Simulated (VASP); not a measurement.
# FeP with r2SCAN: from relaxation to properties

Aim: relax FeP, then compute properties on the relaxed cell. The steps: full relaxation (r2SCAN), second relaxation, single point with fields (r2SCAN), band structure (r2SCAN), total and projected DOS (r2SCAN), field gradients at the nuclei (r2SCAN), volume scan with r2SCAN, fit for r2SCAN and total energy, forces and stress (r2SCAN), changed input. The start is a cell from a database of measured crystal structures.

Program: VASP 6.6.1. Level of theory: r2SCAN, spin-polarised from a ferromagnetic start; plane waves and PAW (Fe, P). Results are calculated unless marked as measured.

Experimental background.

For FeP, orthorhombic MnP-type (earlier literature study), “Frustration model and spin excitations in the helimagnet FeP” (2022, arxiv:2201.10358) quotes earlier work: moment of Fe (ordered moment per Fe in double-helix state) about 0.4 μB [literature value quoted in the introduction; moment in the double-helix state].

Most raw output is cut from this account.

### Step 1. The starting structure

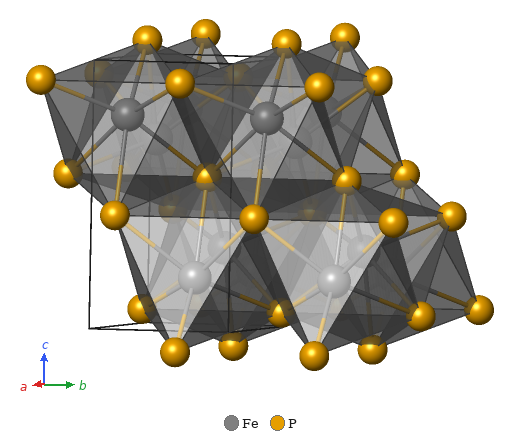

Start, viewed slightly off an axis; iron grey, phosphorus orange. 1×2×1 cells are drawn. Some periodic images of atoms are drawn too.

Structure file:

```
Fe P
1.0
     5.18700    0.00000    0.00000
     0.00000    3.09300    0.00000
     0.00000    0.00000    5.79300
Fe P
4 4
Direct
  0.99500 0.75000 0.20000
  0.00500 0.25000 0.80000
  0.50500 0.25000 0.70000
  0.49500 0.75000 0.30000
  0.81000 0.75000 0.57000
  0.19000 0.25000 0.43000
  0.69000 0.25000 0.07000
  0.31000 0.75000 0.93000
```

### Step 2. Full relaxation (r2SCAN)

The start need not lie at this functional's minimum. ISIF = 3 frees volume, shape and positions, and EDIFFG sets the threshold on forces and stress at which the search stops. r2SCAN adds the kinetic-energy density, costs more than a GGA and is run with LASPH.

INCAR

```
SYSTEM = FeP
PREC = Accurate
ENCUT = 400
EDIFF = 1E-06
NELM = 100
ISMEAR = 0
SIGMA = 0.05
LREAL = .FALSE.
ALGO = Normal
METAGGA = R2SCAN
LASPH = .TRUE.
NBANDS = 45
ISPIN = 2
MAGMOM = 3 3 3 3 0 0 0 0
LMAXMIX = 4
LORBIT = 11
LWAVE = .FALSE.
LCHARG = .FALSE.
KPAR = 4
IBRION = 2
NSW = 60
ISIF = 3
EDIFFG = -0.01
```

POSCAR

```
FeP
1.0
    5.1870000000      0.0000000000      0.0000000000
    0.0000000000      3.0930000000      0.0000000000
    0.0000000000      0.0000000000      5.7930000000
Fe P
4 4
Direct
    0.9950000000      0.7500000000      0.2000000000
    0.0050000000      0.2500000000      0.8000000000
    0.5050000000      0.2500000000      0.7000000000
    0.4950000000      0.7500000000      0.3000000000
    0.8100000000      0.7500000000      0.5700000000
    0.1900000000      0.2500000000      0.4300000000
    0.6900000000      0.2500000000      0.0700000000
    0.3100000000      0.7500000000      0.9300000000
```

KPOINTS

```
Automatic mesh
0
Gamma
4 6 4
0 0 0
```

Potentials, in the order of the species: Fe and P (PBE family, release 64).

Command:

```sh
$ mpirun -np 4 vasp_std
```

Run time: 8.3 min. Hardware: 4 MPI ranks of Intel Xeon 6975P-C (Granite Rapids), shared host; peak memory 1.2 GiB.

The magnetic state follows from one typed start and may not be the lowest. Experiment finds antiferromagnetic order in this phase (below 120 K, arxiv:2003.10968), so this ferromagnetic run describes another state. The k-mesh is coarse for a metal. The PAW data sets were made with PBE, which is usual practice but a small mismatch for other functionals. The run keeps the 8 symmetry operations of its start, so it cannot find a distortion of lower symmetry.

Step by step:

| step | energy less that of the first step (eV) | largest force (eV/Å) | pressure (GPa) | volume (Å³) |
| --- | --- | --- | --- | --- |
| 1 | 0.0000 | 0.3475 | -9.19 | 92.94 |
| 2 | 0.0969 | 0.2669 | 15.58 | 84.25 |
| 3 | -0.1282 | 0.2037 | 0.12 | 89.03 |
| 4 | -0.1282 | 0.2010 | 0.31 | 88.95 |
| 5 | -0.1386 | 0.1228 | 0.29 | 88.95 |
| 6 | -0.1423 | 0.0514 | 0.29 | 88.94 |
| 7 | -0.1440 | 0.0350 | -0.51 | 89.22 |
| 8 | -0.1441 | 0.0337 | -0.38 | 89.17 |
| 9 | -0.1444 | 0.0074 | 0.37 | 88.91 |
| 10 | -0.1445 | 0.0160 | 0.12 | 89.00 |
| 11 | -0.1445 | 0.0174 | 0.10 | 89.01 |
| 12 | -0.1447 | 0.0101 | 0.00 | 89.05 |
| 13 | -0.1447 | 0.0059 | -0.03 | 89.08 |

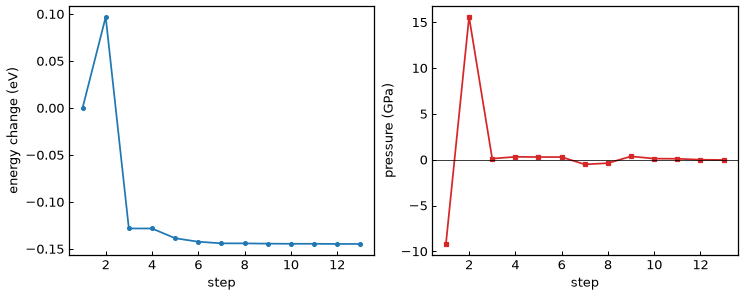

Energy and pressure along the relaxation.

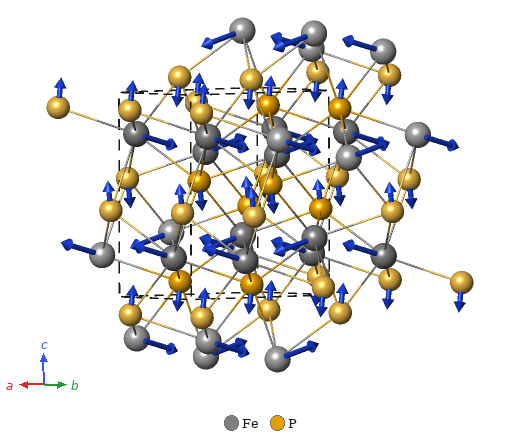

Displacements in the relaxation, exaggerated, measured against the changing cell; the longest in the cell stands for 0.03 Å. 1×2×1 cells are drawn. Some periodic images of atoms are drawn too.

| conventional cell, symmetrised | before | after | change |
| --- | --- | --- | --- |
| a (Å) | 5.187 | 5.133 | -1.0 % |
| b (Å) | 3.093 | 3.039 | -1.7 % |
| c (Å) | 5.793 | 5.710 | -1.4 % |
| volume (Å³/atom) | 11.62 | 11.13 | -4.2 % |

The atoms that moved most (Å, as changes of fractional coordinates times the final cell):

| atom | dx | dy | dz | length |
| --- | --- | --- | --- | --- |
| Fe4 | 0.032 | 0.000 | -0.008 | 0.033 |
| Fe2 | -0.032 | 0.000 | -0.008 | 0.033 |
| Fe3 | -0.032 | 0.000 | 0.008 | 0.033 |
| Fe1 | 0.032 | 0.000 | 0.008 | 0.033 |
| P7 | 0.002 | 0.000 | -0.015 | 0.015 |
| P5 | -0.002 | 0.000 | -0.015 | 0.015 |
| P8 | -0.002 | 0.000 | 0.015 | 0.015 |
| P6 | 0.002 | 0.000 | 0.015 | 0.015 |

The relaxed structure:

```xyz
8
Lattice="5.1333 0.0000 0.0000 0.0000 3.0390 0.0000 0.0000 0.0000 5.7100" Properties=species:S:1:pos:R:3 pbc="T T T"
Fe    5.1395    2.2792    1.1503
Fe   -0.0062    0.7597    4.5597
Fe    2.5605    0.7597    4.0053
Fe    2.5728    2.2792    1.7047
P     4.1560    2.2792    3.2400
P     0.9774    0.7597    2.4700
P     3.5440    0.7597    0.3850
P     1.5893    2.2792    5.3251
```

Numbers from this step:

```yaml
electrons: 52
bands: 45
irreducible_k_points: 36
symmetry_operations: 8
free_energy_toten: -96.6923 eV
energy_at_zero_smearing: -96.6917 eV
fermi_energy: 9.772 eV
pressure: -0.02540 GPa
moment_of_the_cell_from_the_last_line_of_the_log: 1.941 μB
metallic: yes
scf_cycles_over_all_ionic_steps: 102
```

Spin moment in the PAW sphere by atom:

| atom | spin moment in the PAW sphere (μB) |
| --- | --- |
| Fe1 | 0.545 |
| Fe2 | 0.545 |
| Fe3 | 0.545 |
| Fe4 | 0.545 |
| P5 | -0.023 |
| P6 | -0.023 |
| P7 | -0.023 |
| P8 | -0.023 |

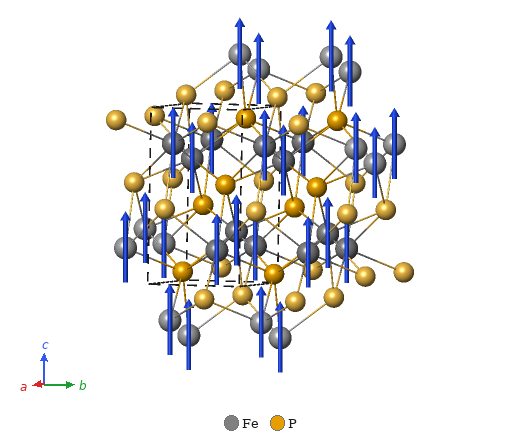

Spin moment in the PAW sphere as arrows, the longest 0.545 μB. Up and down stand for the sign. Arrows give size and sign along the axis of quantisation, drawn up and down the page. 1×2×1 cells are drawn. Some periodic images of atoms are drawn too.

It ends with a largest force of 0.006 eV/Å and a pressure of -0.03 GPa. The volume lies -4.2 % from that of the database's start, which holds the thermal and zero-point expansion of its experiment.

### Step 3. Second relaxation

A relaxation keeps the plane waves of the cell it began with, so it is repeated from the new cell, on a basis made for it.

INCAR is that of step 2.

POSCAR

```
FeP
1.0
    5.1333193509      0.0000000000      0.0000000000
    0.0000000000      3.0389749313      0.0000000000
    0.0000000000      0.0000000000      5.7100372204
Fe P
4 4
Direct
    0.0011990440      0.7500000000      0.2014574604
    0.9988009560      0.2500000000      0.7985425396
    0.4988009560      0.2500000000      0.7014574604
    0.5011990440      0.7500000000      0.2985425396
    0.8096038199      0.7500000000      0.5674199186
    0.1903961801      0.2500000000      0.4325800814
    0.6903961801      0.2500000000      0.0674199186
    0.3096038199      0.7500000000      0.9325800814
```

KPOINTS is that of step 2.

Command:

```sh
$ mpirun -np 4 vasp_std
```

Wall time 78 s (4 MPI ranks); peak memory 1.1 GiB.

Little changed from the start: no atom moved by 0.005 Å and no cell edge by 0.1 %.

This step gave:

| Quantity | Value |
| --- | --- |
| free energy (TOTEN) | -96.6853 eV |
| energy at zero smearing | -96.6846 eV |
| pressure | -0.04692 GPa |
| SCF cycles over all ionic steps | 18 |

It ends with a largest force of 0.005 eV/Å and a pressure of -0.05 GPa. The volume moved by under 0.01 %: the run met its threshold at the first step.

### Step 4. Single point with fields (r2SCAN)

A single point on the relaxed cell gives a clean self-consistent state, with density, ELF and potential written out.

INCAR, as its differences from that of step 3:

```diff
@@ -17,7 +17,5 @@
 LWAVE = .FALSE.
-LCHARG = .FALSE.
-KPAR = 4
-IBRION = 2
-NSW = 60
-ISIF = 3
-EDIFFG = -0.01
+LCHARG = .TRUE.
+ISIF = 2
+LELF = .TRUE.
+LVHAR = .TRUE.
```

POSCAR is that of step 3.

KPOINTS is that of step 3.

Command:

```sh
$ mpirun -np 4 vasp_std
```

Run time: 86 s. Hardware: 4 MPI ranks; peak memory 0.66 GiB; 5 min of CPU time.

With spin, VASP writes an ELF for each channel.

Numbers from this step:

```
SCF cycles : 18
bands      : 48
pressure   : -0.04779 GPa
```

Valence electrons inside each PAW sphere by angular momentum. Sphere charges, by row:

| atom | s (e) | p (e) | d (e) | tot (e) |
| --- | --- | --- | --- | --- |
| Fe1 | 0.455 | 0.703 | 6.602 | 7.76 |
| Fe2 | 0.455 | 0.703 | 6.602 | 7.76 |
| Fe3 | 0.455 | 0.703 | 6.602 | 7.76 |
| Fe4 | 0.455 | 0.703 | 6.602 | 7.76 |
| P5 | 1.009 | 1.463 | 0 | 2.473 |
| P6 | 1.009 | 1.463 | 0 | 2.473 |
| P7 | 1.009 | 1.463 | 0 | 2.473 |
| P8 | 1.009 | 1.463 | 0 | 2.473 |

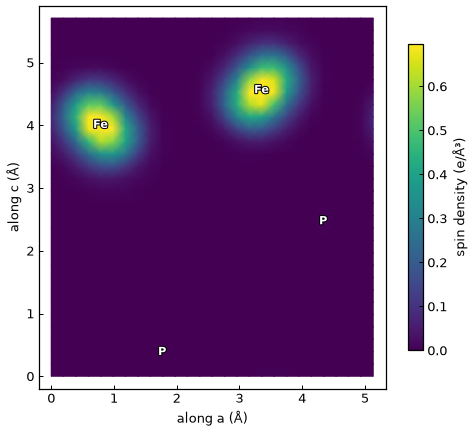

Spin density in the ac plane at fractional y = 0.250, with atoms of Fe and P within 0.2 Å of it. The map starts off the cell's origin, so that atoms lie inside it.

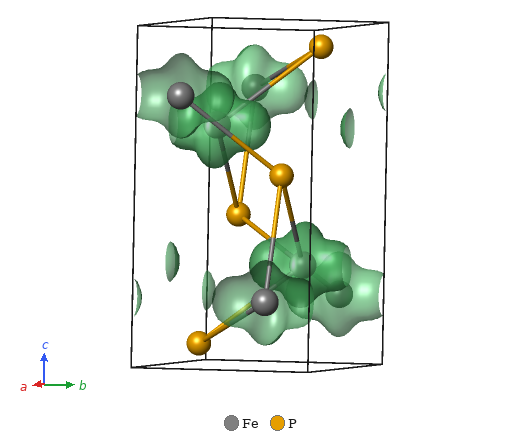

Surface of spin density = 0.12 e/Å³, which holds about 70 % of the integral of its size.

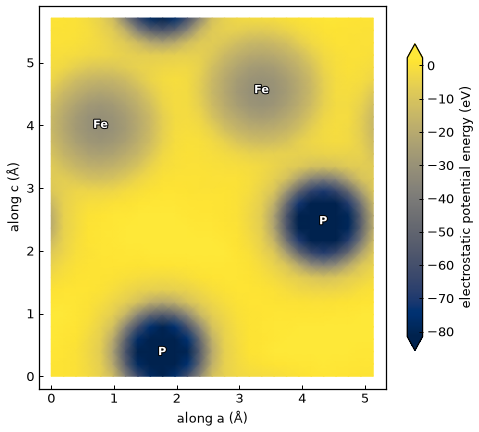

Electrostatic potential energy in the ac plane at fractional y = 0.250, with atoms of Fe and P within 0.2 Å of it. With pseudopotentials it is smooth inside the atoms' cores, unlike the true potential. The map starts off the cell's origin, so that atoms lie inside it.

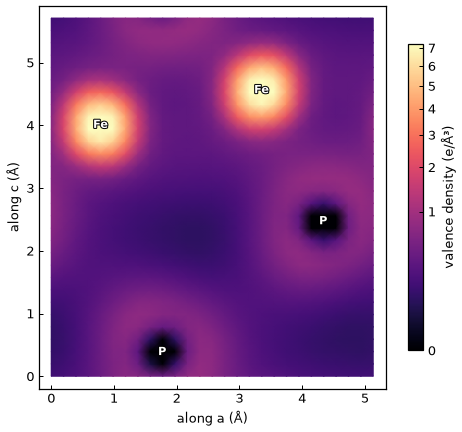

Valence density in the ac plane at fractional y = 0.250, with atoms of Fe and P within 0.2 Å of it. It is the smooth field of the valence electrons, not physical close to the nuclei. The map starts off the cell's origin, so that atoms lie inside it. The colour scale is stretched toward low values.

In this run the pressure is -0.05 GPa, small enough to go on.

### Step 5. Band structure (r2SCAN)

Levels along the symmetry lines show where the bands peak and cross; KPOINTS_OPT computes them in the converged potential.

INCAR

```
SYSTEM = FeP
PREC = Accurate
ENCUT = 400
EDIFF = 1E-06
NELM = 100
ISMEAR = 0
SIGMA = 0.05
LREAL = .FALSE.
ALGO = Normal
METAGGA = R2SCAN
LASPH = .TRUE.
NBANDS = 52
ISPIN = 2
MAGMOM = 0.545 0.545 0.545 0.545 -0.023 -0.023 -0.023 -0.023
LMAXMIX = 4
LORBIT = 11
LWAVE = .FALSE.
LCHARG = .FALSE.
KPAR = 4
```

POSCAR is that of step 4.

KPOINTS is that of step 4.

KPOINTS_OPT

```
Line mode
12
Line-mode
Reciprocal
  0.00000000   0.00000000   0.00000000 GAMMA
  0.00000000  -0.50000000   0.00000000 X

  0.00000000  -0.50000000   0.00000000 X
 -0.50000000  -0.50000000   0.00000000 S

 -0.50000000  -0.50000000   0.00000000 S
 -0.50000000   0.00000000   0.00000000 Y

 -0.50000000   0.00000000   0.00000000 Y
  0.00000000   0.00000000   0.00000000 GAMMA

  0.00000000   0.00000000   0.00000000 GAMMA
  0.00000000   0.00000000  -0.50000000 Z

  0.00000000   0.00000000  -0.50000000 Z
  0.00000000  -0.50000000  -0.50000000 U

  0.00000000  -0.50000000  -0.50000000 U
 -0.50000000  -0.50000000  -0.50000000 R

 -0.50000000  -0.50000000  -0.50000000 R
 -0.50000000   0.00000000  -0.50000000 T

 -0.50000000   0.00000000  -0.50000000 T
  0.00000000   0.00000000  -0.50000000 Z

 -0.50000000   0.00000000   0.00000000 Y
 -0.50000000   0.00000000  -0.50000000 T

  0.00000000  -0.50000000  -0.50000000 U
  0.00000000  -0.50000000   0.00000000 X

 -0.50000000  -0.50000000   0.00000000 S
 -0.50000000  -0.50000000  -0.50000000 R
```

Command:

```sh
$ mpirun -np 4 vasp_std
```

Run time: 3.6 min. Hardware: 4 MPI ranks; peak memory 1.6 GiB.

This step gave:

| Quantity | Value |
| --- | --- |
| SCF cycles | 16 |
| bands | 52 |
| pressure | -0.02926 GPa |

Spin up. The electronic bands at the labelled points (eV, zero at the Fermi level; # counts the bands kept):

| point | #20 | #21 | #22 | #23 | #24 | #25 | #26 | #27 |
| --- | --- | --- | --- | --- | --- | --- | --- | --- |
| Γ | -1.04 | -1.01 | -0.70 | -0.68 | 0.16 | 1.39 | 1.66 | 3.18 |
| X | -1.28 | -1.19 | -1.19 | -0.95 | -0.95 | 0.73 | 0.73 | 2.23 |
| S | -1.11 | -0.85 | -0.85 | -0.85 | -0.85 | 1.21 | 1.21 | 1.21 |
| Y | -1.00 | -0.87 | -0.87 | 0.78 | 0.78 | 1.70 | 1.70 | 2.81 |
| Γ | -1.04 | -1.01 | -0.70 | -0.68 | 0.16 | 1.39 | 1.66 | 3.18 |
| Z | -1.46 | -0.87 | -0.87 | 0.66 | 0.66 | 1.50 | 1.50 | 2.61 |
| U | -1.11 | -1.09 | -1.09 | -1.02 | -1.02 | 0.73 | 0.73 | 2.01 |
| R | -1.33 | -0.97 | -0.97 | -0.97 | -0.97 | 2.14 | 2.14 | 2.14 |
| T | -1.33 | -0.80 | -0.80 | 0.91 | 0.91 | 2.23 | 2.23 | 2.81 |
| Z | -1.46 | -0.87 | -0.87 | 0.66 | 0.66 | 1.50 | 1.50 | 2.61 |
| jump to Y | -1.00 | -0.87 | -0.87 | 0.78 | 0.78 | 1.70 | 1.70 | 2.81 |
| T | -1.33 | -0.80 | -0.80 | 0.91 | 0.91 | 2.23 | 2.23 | 2.81 |
| jump to U | -1.11 | -1.09 | -1.09 | -1.02 | -1.02 | 0.73 | 0.73 | 2.01 |
| X | -1.28 | -1.19 | -1.19 | -0.95 | -0.95 | 0.73 | 0.73 | 2.23 |
| jump to S | -1.11 | -0.85 | -0.85 | -0.85 | -0.85 | 1.21 | 1.21 | 1.21 |
| R | -1.33 | -0.97 | -0.97 | -0.97 | -0.97 | 2.14 | 2.14 | 2.14 |

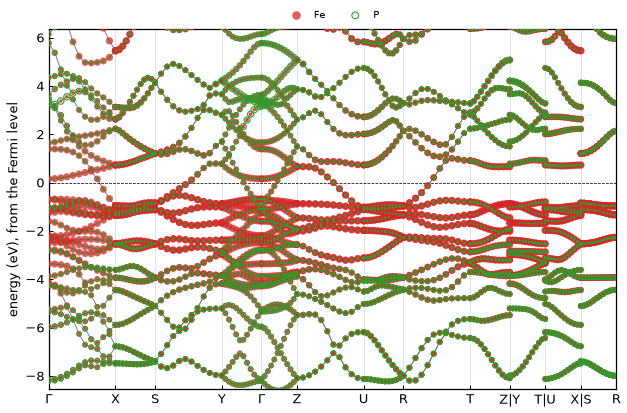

Electronic bands along the path; dots are coloured as in the legend, and their area grows with the weight.

Spin down. The electronic bands at the labelled points (eV, zero at the Fermi level; # counts the bands kept):

| point | #19 | #20 | #21 | #22 | #23 | #24 | #25 | #26 |
| --- | --- | --- | --- | --- | --- | --- | --- | --- |
| Γ | -0.92 | -0.80 | -0.74 | -0.41 | -0.09 | 0.95 | 2.17 | 2.22 |
| X | -0.78 | -0.78 | 0.64 | 0.64 | 0.87 | 0.87 | 1.27 | 1.27 |
| S | -0.46 | -0.46 | 0.74 | 0.74 | 0.74 | 0.74 | 1.57 | 1.57 |
| Y | -0.58 | -0.58 | -0.36 | -0.36 | 1.24 | 1.24 | 1.83 | 1.83 |
| Γ | -0.92 | -0.80 | -0.74 | -0.41 | -0.09 | 0.95 | 2.17 | 2.22 |
| Z | -0.72 | -0.72 | -0.60 | -0.60 | 1.50 | 1.50 | 1.68 | 1.68 |
| U | -0.69 | -0.69 | 0.72 | 0.72 | 0.74 | 0.74 | 1.28 | 1.28 |
| R | -0.73 | -0.73 | 0.78 | 0.78 | 0.78 | 0.78 | 2.36 | 2.36 |
| T | -1.06 | -1.06 | -0.22 | -0.22 | 1.41 | 1.41 | 2.66 | 2.66 |
| Z | -0.72 | -0.72 | -0.60 | -0.60 | 1.50 | 1.50 | 1.68 | 1.68 |
| jump to Y | -0.58 | -0.58 | -0.36 | -0.36 | 1.24 | 1.24 | 1.83 | 1.83 |
| T | -1.06 | -1.06 | -0.22 | -0.22 | 1.41 | 1.41 | 2.66 | 2.66 |
| jump to U | -0.69 | -0.69 | 0.72 | 0.72 | 0.74 | 0.74 | 1.28 | 1.28 |
| X | -0.78 | -0.78 | 0.64 | 0.64 | 0.87 | 0.87 | 1.27 | 1.27 |
| jump to S | -0.46 | -0.46 | 0.74 | 0.74 | 0.74 | 0.74 | 1.57 | 1.57 |
| R | -0.73 | -0.73 | 0.78 | 0.78 | 0.78 | 0.78 | 2.36 | 2.36 |

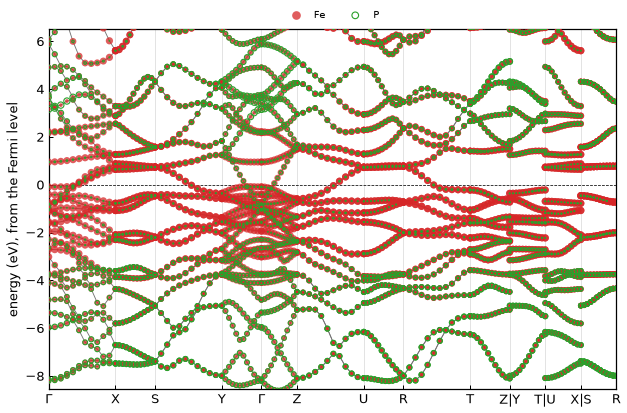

Electronic bands along the path; dots are coloured as in the legend, and their area grows with the weight.

There is no gap at this level.

Spin up: of the bands kept, 2 cross the Fermi level on this path. Spin down: of the bands kept, 3 cross the Fermi level on this path.

### Step 6. Total and projected DOS (r2SCAN)

Here the states are counted by energy and projected on the atoms. The mesh is finer than in the run before.

INCAR, as its differences from that of step 5:

```diff
@@ -5,3 +5,3 @@
 NELM = 100
-ISMEAR = 0
+ISMEAR = -5
 SIGMA = 0.05
@@ -19 +19,2 @@
 KPAR = 4
+NEDOS = 2001
```

POSCAR is that of step 5.

KPOINTS

```
Automatic mesh
0
Gamma
6 9 5
0 0 0
```

Command:

```sh
$ mpirun -np 4 vasp_std
```

It took 2.1 min on 4 MPI ranks; peak memory 1.5 GiB; 7.5 min of CPU time.

With tetrahedra the forces and stress of a metal are not exact derivatives of the energy.

Numbers from this step:

- irreducible k-points: 60
- free energy (TOTEN): -96.6813 eV
- Fermi energy: 9.774 eV
- pressure: -0.1029 GPa
- moment of the cell, from the last line of the log: 1.959 μB
- DOS at the Fermi level: 2.123 states/eV/cell

The density of states has structure finer than the step of the table below, so its rows give means over 1 eV, whole bins alone (the curve runs from -12.0 to 2.88 eV). Peaks (eV: height): total up -3.8: 6.27, -2.4: 5.90, -1.2: 7.77, -0.9: 7.36; total down -3.8: 5.11, -1.7: 4.71, -1.0: 5.39, -0.7: 6.60; Fe d up -2.7: 4.20, -2.4: 4.79, -1.2: 6.93, -0.9: 6.49; Fe d down -1.7: 3.84, -1.0: 4.65, -0.7: 5.89, 0.6: 3.45; P p up -7.6: 0.553, -4.6: 0.779, -4.3: 0.949, -3.8: 1.02.

States under -12.0 eV and over 2.9 eV are left out. Density of states against energy, zero at the Fermi level; means over each step; 7 of 12 lines; values in states/eV/cell:

| energy (eV) | total up | total down | Fe d up | Fe d down | P p up | P p down | Fe p up |
| --- | --- | --- | --- | --- | --- | --- | --- |
| -11 | 1.21 | 1.10 | 0.134 | 0.119 | 0.0184 | 0.0166 | 0.0914 |
| -10 | 0 | 0 | 0 | 0 | 0 | 0 | 0 |
| -9 | 0.00139 | 0.00149 | 1.8e-4 | 1.7e-4 | 3.3e-4 | 3.7e-4 | 3.9e-5 |
| -8 | 1.06 | 1.03 | 0.163 | 0.140 | 0.270 | 0.269 | 0.0672 |
| -7 | 1.54 | 1.51 | 0.310 | 0.261 | 0.388 | 0.392 | 0.106 |
| -6 | 1.46 | 1.37 | 0.398 | 0.319 | 0.359 | 0.358 | 0.107 |
| -5 | 2.33 | 1.89 | 0.904 | 0.596 | 0.534 | 0.487 | 0.177 |
| -4 | 4.39 | 3.68 | 2.28 | 1.59 | 0.774 | 0.841 | 0.343 |
| -3 | 3.04 | 2.79 | 2.17 | 1.65 | 0.213 | 0.332 | 0.133 |
| -2 | 3.64 | 3.41 | 3.05 | 2.71 | 0.0971 | 0.0966 | 0.0665 |
| -1 | 5.01 | 4.14 | 4.41 | 3.60 | 0.116 | 0.0614 | 0.0968 |
| 0 | 1.02 | 1.84 | 0.767 | 1.61 | 0.0763 | 0.0490 | 0.0442 |
| 1 | 1.98 | 2.68 | 1.40 | 2.22 | 0.203 | 0.149 | 0.0782 |
| 2 | 2.04 | 2.57 | 1.15 | 1.68 | 0.310 | 0.308 | 0.0833 |

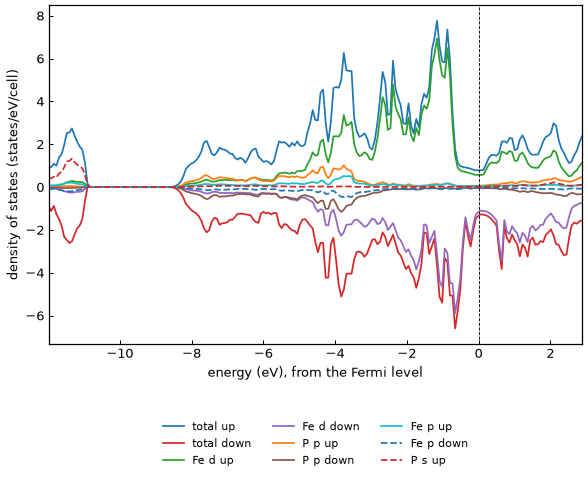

Density of states, plotted against energy. Down spins are drawn negative.

The finer mesh and the other smearing move the Fermi level by +0.00 eV from the 4×6×4 run, a small shift, which tests the Fermi level alone. Of the states within 0.3 eV of the Fermi level, the largest shares in the PAW spheres are Fe d 83 %. The rest lies in smaller channels or between the spheres.

[end of part 1 of 2]

[Lines on the potential files, build, host, timing and source positions are cut from VASP's logs without a mark.]

[Logs are printed without paths, hosts, clocks, repeated set-up lines and the standing remarks that a program may print on its own settings, such as how far it seeks lower states.]

[Hosts, paths, dates, database ids (printed as entryN), source tags and the programs' standing remarks are cut or masked in the printed files.]

[A measured line is paired with the nearest computed mode of its activity, which favours agreement.]

[In band tables of VASP the shares of atoms and orbitals are scaled to a sum of 1 inside the atoms' spheres.]
